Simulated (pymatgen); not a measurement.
# X-ray and neutron powder patterns of PbS

PbS (space group Cmc2₁, No. 36); a = 4.114 Å, b = 7.132 Å and c = 7.560 Å (computed by DFT). Both patterns were computed from this one structure by kinematic theory, for X-rays of 0.6199 Å and neutrons of 1 Å (nuclear scattering alone). The axis Q = 4π sin θ/λ doesn’t depend on the wavelength, so lines of the same planes stand at the same place.

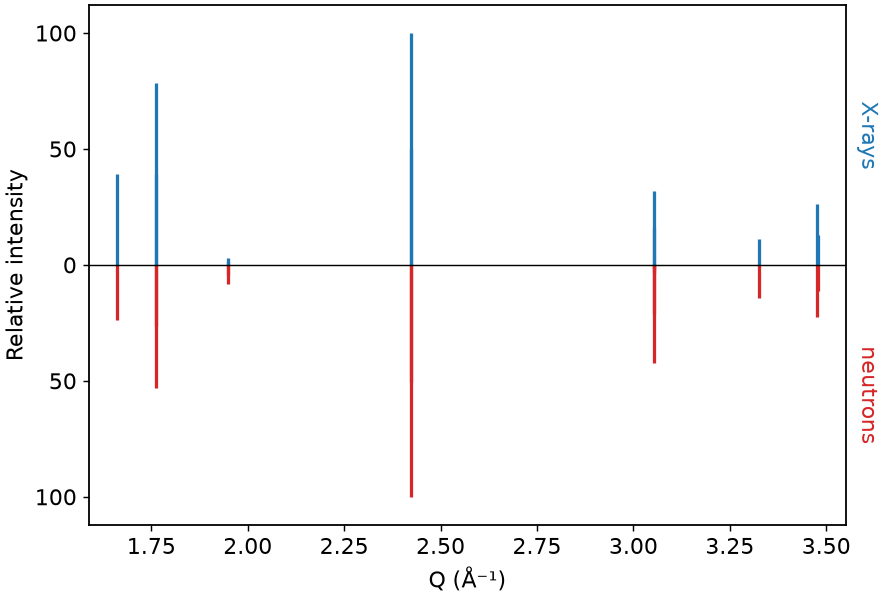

(112), at d = 2.593 Å, is the strongest line with both in the range shown. (110) goes from 79 % with X-rays to 53 % with neutrons. X-rays scatter from electrons, so Pb with 82 of them outweighs S with 16, and the atoms' scattering falls off towards high Q. Neutrons scatter from nuclei, without such a fall-off, and with scattering lengths that have nothing to do with the number of electrons: 9.4 fm for Pb and 2.8 fm for S. Both patterns are scaled to their strongest line in the range shown; lines under about 0.5 % are missing. This is not the usual form of PbS, which has the space group Fm3̄m.

Run times and hardware (pymatgen, PbS), all on 1 thread of Arm Neoverse V1, shared host:

| run | wall time |
| --- | --- |
| X-ray powder pattern | 1.6 s |
| neutron powder pattern | 1.5 s |
